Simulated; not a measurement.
# NaH₂− (singlet): a spread of methods, bases and active spaces at distance Na1–H2 = 3.271 Å

What do other methods, bases and active spaces give for NaH₂− (singlet) at this geometry, and how long do they take?

The runs use an electronic-structure code, Gaussian basis; the settings change from run to run.

### 1 What is computed

The geometry derives from a PBE0/def2-TZVPD stationary point (not a proven minimum). One bond is set to the value named and the two fragments are kept rigid. Outer-core shells of the metal stay frozen.

3 atoms, charge -1, spin multiplicity 1.

Atoms are counted from 1 here; the program's logs count them from 0.

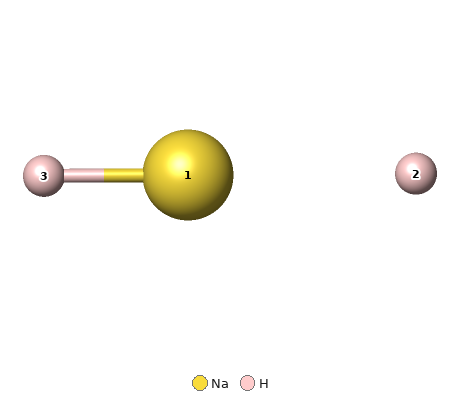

The structure; sodium yellow, hydrogen pink; atoms are numbered from 1 in the order of the file.

As a file:

| atom | x (Å) | y (Å) | z (Å) |
| --- | --- | --- | --- |
| Na1 | 0.0000 | 0.0000 | 0.4017 |
| H2 | 0.0000 | 0.0000 | -2.8693 |
| H3 | 0.0000 | 0.0000 | 2.4675 |

### 2 CASSCF(4,9)/6-31G

in.yaml

```yaml
crystal:
  periodic: [false, false, false]
  atoms:
    - {symbol: Na, position_ang: [0.000000, 0.000000, 0.401747]}
    - {symbol: H, position_ang: [0.000000, 0.000000, -2.869253]}
    - {symbol: H, position_ang: [0.000000, 0.000000, 2.467507]}
basis:
  gaussian: {orbitals: 6-31G}
total_charge: -1
correlation: {active_space: {window: {electrons: 4, orbitals: 9}}}
```

Started as:

```bash
$ dft run in.yaml --threads 1 --pin off --events-out ev --progress --plain --max-ram 2393MiB
```

Log:

```text
Functional definition: HF
  name "HF"
  cite "Fock, Z. Phys. 61, 126 (1930) doi:10.1007/BF01340294"
  parent pbe
  exchange = exact_x
  correlation = 0
198 factors; integrals over basis functions are off by at most 1.7e-4 eV
mean field evaluation 1: about -4432.3582 eV, gradient 5.5e0 eV
mean field evaluation 2: about -4432.3627 eV, gradient 5.5e0 eV
mean field evaluation 4: about -4432.7054 eV, gradient 2.4e-1 eV
mean field evaluation 8: about -4432.7054 eV, gradient 9.3e-5 eV
mean field -4432.70538264 eV, -162.8989182165 hartree, gradient 2.9e-6 eV, S^2 0.000000; 0 other end points of the search recorded, 0 dependent functions left out
reference -4432.70538264 eV, -162.8989182165 hartree; 7, 7 occupied and 10, 10 virtual orbitals, 198 factors
state -4433.93931623 eV, -162.9442644394 hartree
Total energy: -4433.93931623 eV, -162.9442644394 hartree
```

Run time: 1.9 s. Hardware: 1 thread of Intel Xeon Platinum 8259CL at 2.50GHz, shared host.

From the report: 1,296 determinants; active occupations 1.94, 1.89, 0.12, 0.05, 0.00, 0.00, 0.00, 0.00, 0.00.

### 3 CCSD(T) on UHF/cc-pVDZ

Changes to in.yaml since step 2:

```diff
@@ -7,4 +7,7 @@
 basis:
-  gaussian: {orbitals: 6-31G}
+  gaussian: {orbitals: cc-pVDZ}
 total_charge: -1
-correlation: {active_space: {window: {electrons: 4, orbitals: 9}}}
+magnetization: {spin_polarized: true, initial_magnetization: 0}
+correlation: {method: ccsd_t, electrons: outside_noble_gas, diis_vectors: 2}
+accuracy: high
+output: {forces: true}
```

The command is unchanged.

Log, cut to the lines that bear on the results:

```text
Functional definition: HF
  name "HF"
  cite "Fock, Z. Phys. 61, 126 (1930) doi:10.1007/BF01340294"
  parent pbe
[...]
528 factors; integrals over basis functions are off by at most 2.6e-9 eV
[...]
mean field -4433.22574621 eV, -162.9180412248 hartree, gradient 1.8e-8 eV, S^2 0.150486; 12 other end points of the search recorded, 0 dependent functions left out
determinant -4433.22574621 eV, -162.9180412248 hartree, with singles and doubles -4434.85421620 eV, -162.9778863932 hartree
determinant -4431.40450068 eV, -162.8511116860 hartree, with singles and doubles -4432.28435381 eV, -162.8834456921 hartree
determinant -4430.58519221 eV, -162.8210026552 hartree, with singles and doubles -4432.18961724 eV, -162.8799641874 hartree
determinant -4430.06057666 eV, -162.8017233895 hartree, with singles and doubles -4431.14288006 eV, -162.8414973059 hartree
[...]
5 core orbitals not correlated: weight in the atoms' cores, before any rotation towards them, 1.000 or more for the frozen orbitals, at most 0.000 for the correlated occupied ones
reference -4433.21620623 eV, -162.9176906370 hartree; 2, 2 occupied and 21, 21 virtual orbitals, 528 factors
second order -1.14218886 eV of doubles, -0.00000000 eV of singles
cycle   1  -1.62177014 eV  change    5.9e-7 eV  update   2.9e-6
[...]
cycle  17  -1.62176878 eV  change  -2.3e-10 eV  update  3.5e-10
perturbative correction -0.00604085 eV, -0.0002219970 hartree
[...]
Total energy: -4434.84401586 eV, -162.9775115376 hartree
Atom 0 at     0.000000     0.000000     0.401747 Å, force    -0.000000    -0.000000    -0.564341 eV/Å
Atom 1 at     0.000000     0.000000    -2.869253 Å, force     0.000000     0.000000     0.688969 eV/Å
Atom 2 at     0.000000     0.000000     2.467507 Å, force     0.000000     0.000000    -0.124627 eV/Å
Dipole moment:    -0.000000     0.000000     0.713815 e Å
```

Wall time 2.6 s (1 thread of Intel Xeon Platinum 8259CL at 2.50GHz, shared host).

From the report: ⟨S²⟩ of the determinant 0.000 (pure singlet: 0.00); correlation -1.6278 eV; T1 0.033; largest double amplitude 0.08.

### 4 CCSD on RHF/6-31++G**

in.yaml

```yaml
crystal:
  periodic: [false, false, false]
  atoms:
    - {symbol: Na, position_ang: [0.000000, 0.000000, 0.401747]}
    - {symbol: H, position_ang: [0.000000, 0.000000, -2.869253]}
    - {symbol: H, position_ang: [0.000000, 0.000000, 2.467507]}
basis:
  gaussian: {orbitals: "6-31++G**"}
total_charge: -1
magnetization: {spin_polarized: false}
correlation: {method: ccsd, electrons: outside_noble_gas}
```

Same command.

Log, cut to the lines that bear on the results:

```text
Functional definition: HF
  name "HF"
  cite "Fock, Z. Phys. 61, 126 (1930) doi:10.1007/BF01340294"
  parent pbe
[...]
301 factors; integrals over basis functions are off by at most 8.5e-4 eV
[...]
mean field -4433.09854046 eV, -162.9133664997 hartree, gradient 2.2e-6 eV, S^2 0.000000; 0 other end points of the search recorded, 0 dependent functions left out
5 core orbitals not correlated: weight in the atoms' cores, before any rotation towards them, 1.000 or more for the frozen orbitals, at most 0.000 for the correlated occupied ones
reference -4433.09854046 eV, -162.9133664997 hartree; 2, 2 occupied and 28, 28 virtual orbitals, 301 factors
second order -1.00328651 eV of doubles, -0.00000000 eV of singles
cycle   1  -1.23440582 eV  change   -2.3e-1 eV  update   6.0e-2
[...]
cycle  14  -1.43119649 eV  change   -2.9e-6 eV  update   1.2e-6
Total energy: -4434.52973695 eV, -162.9659620007 hartree
```

It took 0.36 s on 1 thread of Intel Xeon Platinum 8259CL at 2.50GHz, shared host.

From the report: correlation -1.4312 eV; T1 0.034; largest double amplitude 0.11.

### 5 CCSD on UHF/6-31G

Changes to in.yaml since step 4:

```diff
@@ -7,5 +7,5 @@
 basis:
-  gaussian: {orbitals: "6-31++G**"}
+  gaussian: {orbitals: 6-31G}
 total_charge: -1
-magnetization: {spin_polarized: false}
+magnetization: {spin_polarized: true, initial_magnetization: 0}
 correlation: {method: ccsd, electrons: outside_noble_gas}
```

Same command.

Log, cut to the lines that bear on the results:

```text
Functional definition: HF
  name "HF"
  cite "Fock, Z. Phys. 61, 126 (1930) doi:10.1007/BF01340294"
  parent pbe
[...]
198 factors; integrals over basis functions are off by at most 1.7e-4 eV
[...]
mean field -4432.74764988 eV, -162.9004715087 hartree, gradient 1.9e-6 eV, S^2 0.274860; 11 other end points of the search recorded, 0 dependent functions left out
determinant -4432.74764988 eV, -162.9004715087 hartree, with singles and doubles -4433.93184430 eV, -162.9439898512 hartree
determinant -4430.88339035 eV, -162.8319612347 hartree, with singles and doubles -4431.47115869 eV, -162.8535613228 hartree
determinant -4429.84300327 eV, -162.7937277148 hartree, with singles and doubles -4431.39339883 eV, -162.8507037008 hartree
determinant -4429.47951557 eV, -162.7803697881 hartree, with singles and doubles -4430.35406015 eV, -162.8125087088 hartree
determinant -4429.42559939 eV, -162.7783884049 hartree, with singles and doubles -4430.02267420 eV, -162.8003304998 hartree
determinant -4432.70538264 eV, -162.8989182165 hartree, with singles and doubles -4433.93772939 eV, -162.9442061242 hartree
determinant -4432.74764988 eV, -162.9004715087 hartree, with singles and doubles -4433.93753742 eV, -162.9441990695 hartree
determinant -4432.70538264 eV, -162.8989182165 hartree, with singles and doubles -4433.93823956 eV, -162.9442248726 hartree
5 core orbitals not correlated: weight in the atoms' cores, before any rotation towards them, 1.000 or more for the frozen orbitals, at most 0.000 for the correlated occupied ones
reference -4432.70538264 eV, -162.8989182165 hartree; 2, 2 occupied and 10, 10 virtual orbitals, 198 factors
second order -0.73841885 eV of doubles, -0.00000000 eV of singles
cycle   1  -1.23285493 eV  change    2.0e-6 eV  update   1.3e-6
Total energy: -4433.93823757 eV, -162.9442247993 hartree
```

Run time: 0.72 s. Hardware: 1 thread of Intel Xeon Platinum 8259CL at 2.50GHz, shared host.

From the report: ⟨S²⟩ of the determinant 0.000 (pure singlet: 0.00); correlation -1.2329 eV; T1 0.047; largest double amplitude 0.12.

### 6 CCSD on UHF/x2c-TZVPPall

Changes to in.yaml since step 5:

```diff
@@ -7,3 +7,3 @@
 basis:
-  gaussian: {orbitals: 6-31G}
+  gaussian: {orbitals: x2c-TZVPPall, fitting: {mean_field: def2-universal-jkfit}, point_charges: [{charge: 0.50, position_ang: [3.414, 0.634, 0.875]}]}
 total_charge: -1
@@ -11 +11,2 @@
 correlation: {method: ccsd, electrons: outside_noble_gas}
+output: {forces: true}
```

Same command.

Log, cut to the lines that bear on the results:

```text
Functional definition: HF
  name "HF"
  cite "Fock, Z. Phys. 61, 126 (1930) doi:10.1007/BF01340294"
  parent pbe
[...]
148 factors; integrals over basis functions are off by at most 1.6e0 eV
[...]
mean field -4440.59350670 eV, -163.1888014289 hartree, gradient 1.6e-6 eV, S^2 0.531860; 11 other end points of the search recorded, 0 dependent functions left out
determinant -4440.59350670 eV, -163.1888014289 hartree, with singles and doubles -4442.44290253 eV, -163.2567654720 hartree
determinant -4439.42925343 eV, -163.1460159101 hartree, with singles and doubles -4440.67900140 eV, -163.1919433012 hartree
determinant -4438.65562064 eV, -163.1175854295 hartree, with singles and doubles -4439.51466356 eV, -163.1491546748 hartree
determinant -4438.14685097 eV, -163.0988884893 hartree, with singles and doubles -4439.34852415 eV, -163.1430491640 hartree
[...]
determinant -4440.48518464 eV, -163.1848206667 hartree, with singles and doubles -4442.44424298 eV, -163.2568147326 hartree
5 core orbitals not correlated: weight in the atoms' cores, before any rotation towards them, 1.000 or more for the frozen orbitals, at most 0.000 for the correlated occupied ones
reference -4440.48518464 eV, -163.1848206667 hartree; 2, 2 occupied and 53, 53 virtual orbitals, 148 factors
second order -1.38591315 eV of doubles, -0.00000000 eV of singles
cycle   1  -1.95905897 eV  change   -6.3e-7 eV  update   4.4e-6
[...]
cycle   5  -1.95905864 eV  change    2.2e-7 eV  update   4.6e-7
[...]
Total energy: -4442.44424328 eV, -163.2568147438 hartree
Relativity: scalar
Atom 0 at     0.000000     0.000000     0.401747 Å, force    -0.220221    -0.040896    -0.562397 eV/Å
Atom 1 at     0.000000     0.000000    -2.869253 Å, force     0.148940     0.027659     0.787862 eV/Å
Atom 2 at     0.000000     0.000000     2.467507 Å, force     0.321468     0.059698    -0.242598 eV/Å
Dipole moment:    -0.427912    -0.079466     0.681837 e Å
```

Run time: 4.8 s. Hardware: 1 thread of Intel Xeon Platinum 8259CL at 2.50GHz, shared host.

From the report: ⟨S²⟩ of the determinant 0.000 (pure singlet: 0.00); correlation -1.9591 eV; T1 0.038; largest double amplitude 0.07.

### 7 CISDTQ/6-31G

in.yaml

```yaml
crystal:
  periodic: [false, false, false]
  atoms:
    - {symbol: Na, position_ang: [0.000000, 0.000000, 0.401747]}
    - {symbol: H, position_ang: [0.000000, 0.000000, -2.869253]}
    - {symbol: H, position_ang: [0.000000, 0.000000, 2.467507]}
basis:
  gaussian: {orbitals: 6-31G}
total_charge: -1
hamiltonian: {pseudopotentials: {relativity: none}}
correlation: {active_space: {ras: {orbitals: [2, 0, 10], electrons: 4, max_holes: 4, max_particles: 4}, fixed_orbitals: true}}
```

Launched as before.

Log:

```text
Functional definition: HF
  name "HF"
  cite "Fock, Z. Phys. 61, 126 (1930) doi:10.1007/BF01340294"
  parent pbe
  exchange = exact_x
  correlation = 0
198 factors; integrals over basis functions are off by at most 1.7e-4 eV
mean field evaluation 1: about -4432.3582 eV, gradient 5.5e0 eV
mean field evaluation 2: about -4432.3627 eV, gradient 5.5e0 eV
mean field evaluation 4: about -4432.7054 eV, gradient 2.4e-1 eV
mean field evaluation 8: about -4432.7054 eV, gradient 9.3e-5 eV
mean field -4432.70538264 eV, -162.8989182165 hartree, gradient 2.9e-6 eV, S^2 0.000000; 0 other end points of the search recorded, 0 dependent functions left out
reference -4432.70538264 eV, -162.8989182165 hartree; 7, 7 occupied and 10, 10 virtual orbitals, 198 factors
state -4433.95184949 eV, -162.9447250283 hartree
Total energy: -4433.95184949 eV, -162.9447250283 hartree
```

Wall time 0.39 s (1 thread of Intel Xeon Platinum 8259CL at 2.50GHz, shared host).

From the report: 1,428 determinants.

### 8 CCSDT on UHF/6-31G

in.yaml

```yaml
crystal:
  periodic: [false, false, false]
  atoms:
    - {symbol: Na, position_ang: [0.000000, 0.000000, 0.401747]}
    - {symbol: H, position_ang: [0.000000, 0.000000, -2.869253]}
    - {symbol: H, position_ang: [0.000000, 0.000000, 2.467507]}
basis:
  gaussian: {orbitals: 6-31G}
total_charge: -1
magnetization: {spin_polarized: true, initial_magnetization: 0}
correlation: {method: ccsdt, electrons: outside_noble_gas, diis_vectors: 1}
scf: {lower_state_search: off}
output: {forces: true}
```

Same command.

Log, cut to the lines that bear on the results:

```text
Functional definition: HF
  name "HF"
  cite "Fock, Z. Phys. 61, 126 (1930) doi:10.1007/BF01340294"
  parent pbe
[...]
328 factors; integrals over basis functions are off by at most 2.3e-7 eV
[...]
mean field -4432.74770742 eV, -162.9004736235 hartree, gradient 2.1e-6 eV, S^2 0.274873; 1 other end points of the search recorded, 0 dependent functions left out
5 core orbitals not correlated: weight in the atoms' cores, before any rotation towards them, 1.000 or more for the frozen orbitals, at most 0.000 for the correlated occupied ones
reference -4432.74770742 eV, -162.9004736235 hartree; 2, 2 occupied and 10, 10 virtual orbitals, 328 factors
second order -0.59182147 eV of doubles, -0.00000000 eV of singles
cycle   1  -0.79170553 eV  change   -2.0e-1 eV  update   6.8e-2
[...]
cycle  39  -1.20277916 eV  change    3.0e-8 eV  update   8.1e-8
[...]
Total energy: -4433.95048659 eV, -162.9446749425 hartree
Atom 0 at     0.000000     0.000000     0.401747 Å, force    -0.000000    -0.000000    -0.700125 eV/Å
Atom 1 at     0.000000     0.000000    -2.869253 Å, force     0.000000    -0.000000     0.709943 eV/Å
Atom 2 at     0.000000     0.000000     2.467507 Å, force     0.000000     0.000000    -0.009818 eV/Å
Dipole moment:     0.000000    -0.000000     0.540576 e Å
Checks for a lower state left out: starts, cluster_reference, orbital_swaps, neighbouring_geometries, increment
```

It took 1.1 s on 1 thread of Intel Xeon Platinum 8259CL at 2.50GHz, shared host.

From the report: ⟨S²⟩ of the determinant 0.275 (pure singlet: 0.00); correlation -1.2028 eV; T1 0.111; largest double amplitude 0.17.

### 9 HF/x2c-TZVPPall

in.yaml

```yaml
crystal:
  periodic: [false, false, false]
  atoms:
    - {symbol: Na, position_ang: [0.000000, 0.000000, 0.401747]}
    - {symbol: H, position_ang: [0.000000, 0.000000, -2.869253]}
    - {symbol: H, position_ang: [0.000000, 0.000000, 2.467507]}
basis:
  gaussian: {orbitals: x2c-TZVPPall}
total_charge: -1
magnetization: {spin_polarized: false}
hamiltonian: {xc: hf}
output: {orbitals: {seedname: orbitals}}
```

Same command.

Log:

```text
Functional definition: HF
  name "HF"
  cite "Fock, Z. Phys. 61, 126 (1930) doi:10.1007/BF01340294"
  parent pbe
  exchange = exact_x
  correlation = 0
452 factors; their error is unknown
mean field evaluation 1: about -4438.5657 eV, gradient 5.4e0 eV
mean field evaluation 2: about -4438.8228 eV, gradient 1.3e0 eV
mean field evaluation 4: about -4438.8402 eV, gradient 9.1e-2 eV
mean field evaluation 8: about -4438.7343 eV, gradient 5.4e0 eV
mean field -4439.00936720 eV, -163.1305853761 hartree, gradient 1.6e-5 eV, S^2 0.000000; 0 other end points of the search recorded, 0 dependent functions left out
reference -4439.00936720 eV, -163.1305853761 hartree; 7, 7 occupied and 53, 53 virtual orbitals, 452 factors
Total energy: -4439.00936720 eV, -163.1305853761 hartree
Relativity: scalar
```

It took 0.24 s on 1 thread of Intel Xeon Platinum 8259CL at 2.50GHz, shared host.

### 10 CISD/STO-3G

in.yaml

```yaml
crystal:
  periodic: [false, false, false]
  atoms:
    - {symbol: Na, position_ang: [0.000000, 0.000000, 0.401747]}
    - {symbol: H, position_ang: [0.000000, 0.000000, -2.869253]}
    - {symbol: H, position_ang: [0.000000, 0.000000, 2.467507]}
basis:
  gaussian: {orbitals: STO-3G}
total_charge: -1
correlation: {active_space: {ras: {orbitals: [2, 0, 4], electrons: 4, max_holes: 2, max_particles: 2}, fixed_orbitals: true}}
accuracy: high
```

Launched as before.

Log:

```text
Functional definition: HF
  name "HF"
  cite "Fock, Z. Phys. 61, 126 (1930) doi:10.1007/BF01340294"
  parent pbe
  exchange = exact_x
  correlation = 0
160 factors; integrals over basis functions are off by at most 8.7e-9 eV
mean field evaluation 1: about -4366.6214 eV, gradient 1.6e1 eV
mean field evaluation 2: about -4366.6226 eV, gradient 1.6e1 eV
mean field evaluation 4: about -4367.3172 eV, gradient 5.9e-1 eV
mean field evaluation 8: about -4367.3210 eV, gradient 4.8e-4 eV
mean field -4367.32100024 eV, -160.4960864823 hartree, gradient 4.7e-8 eV, S^2 0.000000; 0 other end points of the search recorded, 0 dependent functions left out
reference -4367.32100024 eV, -160.4960864823 hartree; 7, 7 occupied and 4, 4 virtual orbitals, 160 factors
state -4367.61044548 eV, -160.5067233988 hartree
Total energy: -4367.61044548 eV, -160.5067233988 hartree
```

Wall time 0.09 s (1 thread of Intel Xeon Platinum 8259CL at 2.50GHz, shared host).

From the report: 35 determinants.

### 11 The runs in one table

| level | correlated | functions | energy (eV) | time |
| --- | --- | --- | --- | --- |
| CASSCF(4,9)/6-31G |  | 17 | -4433.9393 | 1.9 s |
| CCSD(T) on UHF/cc-pVDZ | outside noble gas | 28 | -4434.8440 | 2.6 s |
| CCSD on RHF/6-31++G** | outside noble gas | 35 | -4434.5297 | 0.36 s |
| CCSD on UHF/6-31G | outside noble gas | 17 | -4433.9382 | 0.72 s |
| CCSD on UHF/x2c-TZVPPall (beside a point charge) | outside noble gas | 60 | -4442.4442 | 4.8 s |
| CISDTQ/6-31G (relativity set) | outside noble gas | 17 | -4433.9518 | 0.39 s |
| CCSDT on UHF/6-31G | outside noble gas | 17 | -4433.9505 | 1.1 s |
| HF/x2c-TZVPPall |  | 60 | -4439.0094 | 0.24 s |
| CISD/STO-3G | outside noble gas | 11 | -4367.6104 | 0.09 s |

### 12 What came out

```
quantity                                                    value
    runs                                                        9
quickest                                      CISD/STO-3G, 0.09 s
 slowest  CCSD on UHF/x2c-TZVPPall (beside a point charge), 4.8 s
```

What this shows: Total energies in different bases or with other cores can't be set against each other. CCSD on UHF/x2c-TZVPPall (beside a point charge) took 54 times as long as CISD/STO-3G.
